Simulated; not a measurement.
# Preparing ZrO2 (Pca2_1) as a host crystal, part 4 of 4

Aim: the runs on the perfect crystal ZrO2 (Pca2_1) that a defect calculation needs first.

Plane-wave PAW DFT, PBEsol; relaxation of the host's cell and atoms; PAW set soft_1 (the session's first sound run).

So far. Step 3 (Dielectric tensors of the host): The principal values of the electronic dielectric tensor are 5.41, 5.43 and 5.73. The principal values of the static dielectric tensor are 22.67, 27.41 and 29.02.

**5. Defect free supercell relaxed from displaced atoms**

This step: plane-wave PAW DFT, PBEsol; relaxation of the defect-free supercell from random displacements, a test of the host's stability; PAW set soft_1.

File pristine.rattled/input.yaml:

```yaml
crystal:
  lattice:
    - [10.5137446382, 0.0, 0.0]
    - [5.2568723191, 10.1001495992, 0.0]
    - [0.0, 0.0, 10.1411094273]
  atoms:
    - { symbol: Zr, position: [0.0824308315, 0.8664134851, 0.3736626076] }
    - { symbol: Zr, position: [0.3324308315, 0.3664134851, 0.3736626076] }
    - { symbol: Zr, position: [0.1988443166, 0.1335865149, 0.3736626076] }
    - { symbol: Zr, position: [0.4488443166, 0.6335865149, 0.3736626076] }
    - { symbol: Zr, position: [0.1675691685, 0.6335865149, 0.1236626076] }
    - { symbol: Zr, position: [0.4175691685, 0.1335865149, 0.1236626076] }
    - { symbol: Zr, position: [0.0511556834, 0.3664134851, 0.1236626076] }
    - { symbol: Zr, position: [0.3011556834, 0.8664134851, 0.1236626076] }
    - { symbol: O, position: [0.2504575018, 0.7309417474, 0.2500385948] }
    - { symbol: O, position: [0.5004575018, 0.2309417474, 0.2500385948] }
    - { symbol: O, position: [0.2010587283, 0.9650224252, 0.3042992925] }
    - { symbol: O, position: [0.4510587282, 0.4650224252, 0.3042992925] }
    - { symbol: O, position: [0.1660811534, 0.5349775748, 0.3042992925] }
    - { symbol: O, position: [0.4160811534, 0.0349775748, 0.3042992925] }
    - { symbol: O, position: [0.2313992492, 0.2690582526, 0.2500385948] }
    - { symbol: O, position: [0.4813992492, 0.7690582526, 0.2500385948] }
    - { symbol: O, position: [0.0839188466, 0.9650224252, 0.0542992925] }
    - { symbol: O, position: [0.3339188466, 0.4650224252, 0.0542992925] }
    - { symbol: O, position: [-0.0004575018, 0.7690582526, 3.85948e-05] }
    - { symbol: O, position: [0.2495424982, 0.2690582526, 3.85948e-05] }
    - { symbol: O, position: [0.0489412718, 0.5349775748, 0.0542992925] }
    - { symbol: O, position: [0.2989412718, 0.0349775748, 0.0542992925] }
    - { symbol: O, position: [0.0186007508, 0.2309417474, 3.85948e-05] }
    - { symbol: O, position: [0.2686007508, 0.7309417474, 3.85948e-05] }
    - { symbol: Zr, position: [0.0824308315, 0.8664134851, 0.8736626076] }
    - { symbol: Zr, position: [0.3324308315, 0.3664134851, 0.8736626076] }
    - { symbol: Zr, position: [0.1988443166, 0.1335865149, 0.8736626076] }
    - { symbol: Zr, position: [0.4488443166, 0.6335865149, 0.8736626076] }
    - { symbol: Zr, position: [0.1675691685, 0.6335865149, 0.6236626076] }
    - { symbol: Zr, position: [0.4175691685, 0.1335865149, 0.6236626076] }
[... 60 atom lines left out ...]
    - { symbol: O, position: [0.4995424982, 0.7690582526, 0.5000385948] }
    - { symbol: O, position: [0.7495424982, 0.2690582526, 0.5000385948] }
    - { symbol: O, position: [0.5489412718, 0.5349775748, 0.5542992925] }
    - { symbol: O, position: [0.7989412718, 0.0349775748, 0.5542992925] }
    - { symbol: O, position: [0.5186007508, 0.2309417474, 0.5000385948] }
    - { symbol: O, position: [0.7686007508, 0.7309417474, 0.5000385948] }
basis:
  ecutwfc: 420
  xc_grid: 2
hamiltonian:
  xc: pbesol
  pseudopotentials: { kind: paw, paw: { folder: soft_1 }, xc_functional: pbe }
kpoints:
  mp_grid: { grid: [1, 1, 1], shift: [0.25, 0.25, 0.25] }
scf:
  occupations: { method: fermi_dirac, width: 0.01 }
  max_iter: 80
output:
  forces: true
relax:
  f_tol: 0.01
  max_steps: 120
  random_displacement: { amplitude: 0.08, seed: 1726 }
checkpoint:
  write: "../pristine.rattled.run"
  compress: false
  write_wavefunctions: false
  write_every: 100000
```

On the command line:

```bash
$ dft run input.yaml --threads 8 --pin off --max-ram 22609MiB --backend cpu --events-out ev --progress --plain --runs-dir out
```

Numbers of over 12 decimals in the logs are rounded to 6 here.

Log:

```text
[...]
Crystal: 96 atoms, lattice volume = 1076.888 Å³
Basis set: ecut = 420 eV, 21045 PW (Γ), exchange–correlation on 144×160×144 points (8 copies of the dense FFT grid, shifted against one another)
Bands: 480, of which v1, the nominal top of the filled ones, is band 384 counted from 1 (383 counted from 0)
Symmetry: 1 space group operations
k-points: 1
[...]
SCF iter   1: F=—  HF=-168181.744186 eV  |F-HF|=—  |Δ(HF+E_count)|=         —  Δρ=5.41e-2  dr2=2.67e1  ethr=3.10e-3  ⟨swp⟩=5.0  Hψ=1707  notcnv=0  defer=66
[...]
SCF iter   9: F=-168179.097412 eV  HF=-168179.097412 eV  |F-HF|=3.85e-7  |Δ(HF+E_count)|=   1.04e-6  Δρ=1.56e-5  dr2=2.30e-6  ethr=3.26e-10  ⟨swp⟩=2.0  Hψ=1514  notcnv=0
SCF 1 converged in 9 iterations: F = -168179.097412 eV  dr2 = 2.30e-6
[...]
relax step   1: F+E_penalty+E_count = -168179.09741226 eV  Δ(F+E_penalty+E_count) = +0.000e0 eV  max|allowed force component| = 3.568e0 eV/Å  Δτ_max = 0.0000 Å  (9 SCF iters, dr2 threshold 2.50e-6 eV, accepted)
[...]
relax step   2: F+E_penalty+E_count = -168182.48115876 eV  Δ(F+E_penalty+E_count) = -3.384e0 eV  max|allowed force component| = 1.210e0 eV/Å  Δτ_max = 0.1790 Å  (7 SCF iters, dr2 threshold 1.00e-4 eV, accepted)
relax step   3: F+E_penalty+E_count = -168184.03595877 eV  Δ(F+E_penalty+E_count) = -1.555e0 eV  max|allowed force component| = 5.922e-2 eV/Å  Δτ_max = 0.1055 Å  (6 SCF iters, dr2 threshold 9.15e-5 eV, accepted)
relax step   4: F+E_penalty+E_count = -168184.03598525 eV  Δ(F+E_penalty+E_count) = -2.647e-5 eV  max|allowed force component| = 5.923e-2 eV/Å  Δτ_max = 0.0000 Å  (5 SCF iters, accepted)
relax step   5: F+E_penalty+E_count = -168184.03990404 eV  Δ(F+E_penalty+E_count) = -3.919e-3 eV  max|allowed force component| = 5.502e-3 eV/Å  Δτ_max = 0.0108 Å  (7 SCF iters, dr2 threshold 2.19e-7 eV, accepted)
[...]
SCF iter   3: F=-168184.039904 eV  HF=-168184.039904 eV  |F-HF|=8.44e-10  |Δ(HF+E_count)|=   1.14e-9  Δρ=3.99e-7  dr2=1.49e-9  ethr=1.00e-12  ⟨swp⟩=1.0  Hψ=1046  notcnv=0
SCF 6 converged in 3 iterations: F = -168184.039904 eV  dr2 = 1.49e-9
relax step   6: F+E_penalty+E_count = -168184.03990405 eV  Δ(F+E_penalty+E_count) = -2.066e-9 eV  max|allowed force component| = 5.503e-3 eV/Å  Δτ_max = 0.0000 Å  (3 SCF iters, accepted)
SCF converged after 3 iterations
Free energy (F): -168184.039904 eV
[...]
Internal energy: -168184.039904 eV  (E = F + TS)
E sigma→0 (E₀):  -168184.039904 eV
Fermi energy:    13.034226 eV
[...]
--- Forces (eV/Å), atoms counted from 1 ---
  atom   1  Zr     0.00192720    -0.00027721    -0.00121749
  atom   2  Zr     0.00148561    -0.00053581     0.00252849
  atom   3  Zr     0.00119810    -0.00166515     0.00105858
  atom   4  Zr     0.00134931     0.00294339    -0.00097230
  atom   5  Zr     0.00154057     0.00277816     0.00493718
  atom   6  Zr     0.00097965    -0.00157951     0.00061219
  atom   7  Zr     0.00212755    -0.00008745    -0.00039098
  atom   8  Zr    -0.00277453    -0.00034939    -0.00071155
  atom   9  O     -0.00270781     0.00012496    -0.00008650
  atom  10  O      0.00084185    -0.00126140     0.00138439
  atom  11  O     -0.00063592    -0.00101850     0.00010900
  atom  12  O      0.00130243    -0.00180353    -0.00344839
  atom  13  O      0.00060731     0.00231240    -0.00197133
  atom  14  O     -0.00029269     0.00282520    -0.00134102
  atom  15  O     -0.00234553    -0.00004957     0.00025921
  atom  16  O     -0.00136268    -0.00012006    -0.00051632
  atom  17  O     -0.00305952    -0.00333405    -0.00344529
  atom  18  O     -0.00136792    -0.00350489     0.00040852
  atom  19  O      0.00078007    -0.00229132    -0.00130098
  atom  20  O      0.00027722     0.00093757     0.00081512
  atom  21  O      0.00045568     0.00148243    -0.00017378
  atom  22  O      0.00212799     0.00108526    -0.00113088
  atom  23  O     -0.00246460    -0.00134259     0.00005700
  atom  24  O      0.00168564     0.00132395     0.00131042
  atom  25  Zr     0.00147973    -0.00190856     0.00307859
  atom  26  Zr     0.00355992    -0.00218742    -0.00044122
  atom  27  Zr     0.00166499     0.00246419     0.00009195
  atom  28  Zr     0.00050206    -0.00128318    -0.00016846
  atom  29  Zr     0.00092060     0.00097991     0.00124663
  atom  30  Zr    -0.00043218    -0.00108625    -0.00067588
  atom  31  Zr    -0.00222484     0.00023045    -0.00063198
  atom  32  Zr    -0.00323164     0.00165402    -0.00397383
  atom  33  O     -0.00230303     0.00063251    -0.00106559
  atom  34  O     -0.00089263    -0.00017840    -0.00090173
  atom  35  O     -0.00228843    -0.00340311     0.00279505
  atom  36  O     -0.00002646    -0.00186147     0.00176173
  atom  37  O     -0.00067263     0.00181016    -0.00055146
  atom  38  O     -0.00012014     0.00109317     0.00295307
  atom  39  O     -0.00038676    -0.00018243     0.00170640
  atom  40  O     -0.00009347    -0.00050674    -0.00095725
[...]
atom  85  O     -0.00033672     0.00246274    -0.00090899
  atom  86  O     -0.00162567     0.00474174     0.00076614
  atom  87  O      0.00039483    -0.00048687     0.00074640
  atom  88  O      0.00226658    -0.00015591    -0.00040458
  atom  89  O     -0.00118154    -0.00224456    -0.00059064
  atom  90  O      0.00190740    -0.00386527     0.00070494
  atom  91  O     -0.00005060    -0.00153285    -0.00008346
  atom  92  O      0.00195469     0.00075037     0.00173986
  atom  93  O      0.00138409     0.00317083    -0.00027210
  atom  94  O      0.00054043    -0.00126054     0.00126560
  atom  95  O      0.00056080     0.00038157    -0.00164891
  atom  96  O      0.00045211     0.00168101    -0.00072180
  max |Σ_I F_I| component: 1.97e-5 eV/Å
--- Relaxed structure (6 steps of the walk, 6 accepted, 0 SCFs on fresh bases) ---
  F+E_penalty+E_count = -168184.03990405 eV   max|allowed force component| = 5.503e-3 eV/Å
  atoms:
    - { symbol: Zr, position: [0.082412, 0.865768, 0.374179] }
    - { symbol: Zr, position: [0.332379, 0.365769, 0.374121] }
    - { symbol: Zr, position: [0.198936, 0.132894, 0.374155] }
    - { symbol: Zr, position: [0.448951, 0.632847, 0.374209] }
    - { symbol: Zr, position: [0.167762, 0.632951, 0.124135] }
    - { symbol: Zr, position: [0.417740, 0.132974, 0.124150] }
    - { symbol: Zr, position: [0.051189, 0.365846, 0.124147] }
    - { symbol: Zr, position: [0.301245, 0.865829, 0.124193] }
    - { symbol: O, position: [0.250330, 0.730411, 0.250587] }
    - { symbol: O, position: [0.500299, 0.230436, 0.250552] }
    - { symbol: O, position: [0.200869, 0.964555, 0.304544] }
    - { symbol: O, position: [0.450857, 0.464548, 0.304563] }
    - { symbol: O, position: [0.166077, 0.534182, 0.304440] }
    - { symbol: O, position: [0.416093, 0.034181, 0.304433] }
    - { symbol: O, position: [0.231371, 0.268327, 0.250557] }
    - { symbol: O, position: [0.481376, 0.768294, 0.250618] }
    - { symbol: O, position: [0.083998, 0.964519, 0.054457] }
    - { symbol: O, position: [0.333964, 0.464549, 0.054443] }
    - { symbol: O, position: [-0.000247, 0.768351, 0.000607] }
    - { symbol: O, position: [0.249781, 0.268307, 0.000556] }
    - { symbol: O, position: [0.049153, 0.534196, 0.054538] }
    - { symbol: O, position: [0.299107, 0.034212, 0.054567] }
    - { symbol: O, position: [0.018745, 0.230426, 0.000549] }
    - { symbol: O, position: [0.268727, 0.730398, 0.000557] }
    - { symbol: Zr, position: [0.082388, 0.865790, 0.874131] }
    - { symbol: Zr, position: [0.332362, 0.365809, 0.874145] }
    - { symbol: Zr, position: [0.198933, 0.132875, 0.874166] }
    - { symbol: Zr, position: [0.448928, 0.632879, 0.874169] }
    - { symbol: Zr, position: [0.167767, 0.632930, 0.624166] }
    - { symbol: Zr, position: [0.417752, 0.132958, 0.624148] }
    - { symbol: Zr, position: [0.051187, 0.365850, 0.624164] }
    - { symbol: Zr, position: [0.301230, 0.865850, 0.624180] }
    - { symbol: O, position: [0.250283, 0.730448, 0.750585] }
    - { symbol: O, position: [0.500254, 0.230454, 0.750586] }
    - { symbol: O, position: [0.200822, 0.964613, 0.804472] }
    - { symbol: O, position: [0.450794, 0.464614, 0.804453] }
    - { symbol: O, position: [0.166067, 0.534205, 0.804450] }
    - { symbol: O, position: [0.416066, 0.034171, 0.804391] }
    - { symbol: O, position: [0.231324, 0.268319, 0.750561] }
    - { symbol: O, position: [0.481333, 0.768324, 0.750622] }
    - { symbol: O, position: [0.083925, 0.964530, 0.554480] }
    - { symbol: O, position: [0.333920, 0.464526, 0.554423] }
    - { symbol: O, position: [-0.000229, 0.768295, 0.500618] }
    - { symbol: O, position: [0.249746, 0.268328, 0.500578] }
    - { symbol: O, position: [0.049145, 0.534166, 0.554548] }
    - { symbol: O, position: [0.299134, 0.034190, 0.554493] }
    - { symbol: O, position: [0.018706, 0.230423, 0.500557] }
    - { symbol: O, position: [0.268721, 0.730418, 0.500576] }
    - { symbol: Zr, position: [0.582382, 0.865782, 0.374180] }
    - { symbol: Zr, position: [0.832420, 0.365760, 0.374133] }
    - { symbol: Zr, position: [0.698964, 0.132874, 0.374150] }
    - { symbol: Zr, position: [0.948952, 0.632870, 0.374179] }
    - { symbol: Zr, position: [0.667762, 0.632933, 0.124180] }
    - { symbol: Zr, position: [0.917806, 0.132898, 0.124139] }
    - { symbol: Zr, position: [0.551235, 0.365831, 0.124176] }
    - { symbol: Zr, position: [0.801225, 0.865833, 0.124211] }
    - { symbol: O, position: [0.750303, 0.730420, 0.250618] }
    - { symbol: O, position: [1.000339, 0.230405, 0.250573] }
    - { symbol: O, position: [0.700876, 0.964550, 0.304554] }
    - { symbol: O, position: [0.950841, 0.464572, 0.304477] }
    - { symbol: O, position: [0.666080, 0.534154, 0.304419] }
    - { symbol: O, position: [0.916107, 0.034147, 0.304400] }
    - { symbol: O, position: [0.731377, 0.268303, 0.250568] }
    - { symbol: O, position: [0.981369, 0.768314, 0.250610] }
[...]
- { symbol: Zr, position: [0.582373, 0.865794, 0.874190] }
    - { symbol: Zr, position: [0.832347, 0.365765, 0.874154] }
    - { symbol: Zr, position: [0.698906, 0.132864, 0.874163] }
    - { symbol: Zr, position: [0.948925, 0.632887, 0.874192] }
    - { symbol: Zr, position: [0.667784, 0.632952, 0.624187] }
    - { symbol: Zr, position: [0.917735, 0.132966, 0.624165] }
    - { symbol: Zr, position: [0.551184, 0.365847, 0.624129] }
    - { symbol: Zr, position: [0.801227, 0.865836, 0.624175] }
[...]
- { symbol: O, position: [0.666081, 0.534178, 0.804438] }
    - { symbol: O, position: [0.916079, 0.034150, 0.804409] }
    - { symbol: O, position: [0.731308, 0.268308, 0.750568] }
    - { symbol: O, position: [0.981319, 0.768310, 0.750608] }
    - { symbol: O, position: [0.583947, 0.964512, 0.554472] }
    - { symbol: O, position: [0.833897, 0.464540, 0.554408] }
    - { symbol: O, position: [0.499789, 0.768302, 0.500617] }
    - { symbol: O, position: [0.749753, 0.268303, 0.500548] }
    - { symbol: O, position: [0.549123, 0.534195, 0.554571] }
    - { symbol: O, position: [0.799116, 0.034213, 0.554531] }
    - { symbol: O, position: [0.518717, 0.230388, 0.500551] }
    - { symbol: O, position: [0.768753, 0.730384, 0.500596] }
```

Elapsed: 85 s, on 8 threads of Arm Neoverse V2, shared host; peak memory 2.7 GiB; 11 min of CPU time.

The steps of the relaxation:

```csv
step,energy less that of the first step (eV),largest force component (eV/Å)
1,0.0000,3.5682
2,-3.3837,1.2100
3,-4.9385,0.0592
4,-4.9386,0.0592
5,-4.9425,0.0055
6,-4.9425,0.0055
```

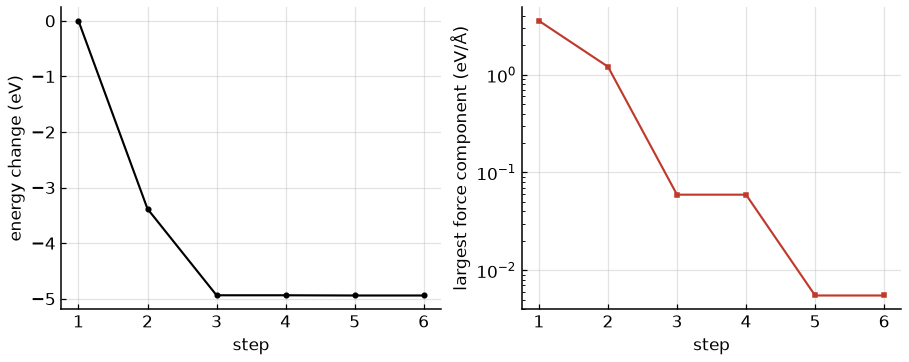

Energy and largest force along the relaxation.

The relaxation ends 51 meV an atom lower than the displaced start, with a largest force component of 0.0055 eV/Å.

**6. Summary of results**

```yaml
primitive_cell_vectors_lengths: 5.257, 5.050, 5.071 Å
electronic_dielectric_constant: principal values (5.41, 5.43, 5.73)
static_dielectric_constant: principal values (22.67, 27.41, 29.02)
gap_on_the_k_mesh_of_the_response_run_pbesol: 3.87 eV
supercell_relaxed_in_its_symmetry_less_the_displaced_and_relaxed_one: 0.000 eV
```

In words: Step 5: The energy fell by 4.942 eV from the randomly displaced start; the atoms end within 0.005 Å of the sites as typed, once the mean shift is taken out. The displaced cell ends within 0.01 eV of the symmetric one relaxed in its symmetry, so no lower structure shows in this supercell. The k-mesh can miss the band edges, so this gap is an upper bound at this level. All at zero temperature.

[Logs are printed without paths, hosts, clocks, repeated set-up lines and the standing remarks that a program may print on its own settings, such as how far it seeks lower states.]

[Hosts, paths, dates, database ids (printed as entryN), source tags and the programs' standing remarks are cut or masked in the printed files.]

[Runs of the host that timed out are not shown.]

[For some hosts the program warned that the k-mesh of the response run may be too coarse for force constants and the static dielectric constant; such warnings are not always shown.]
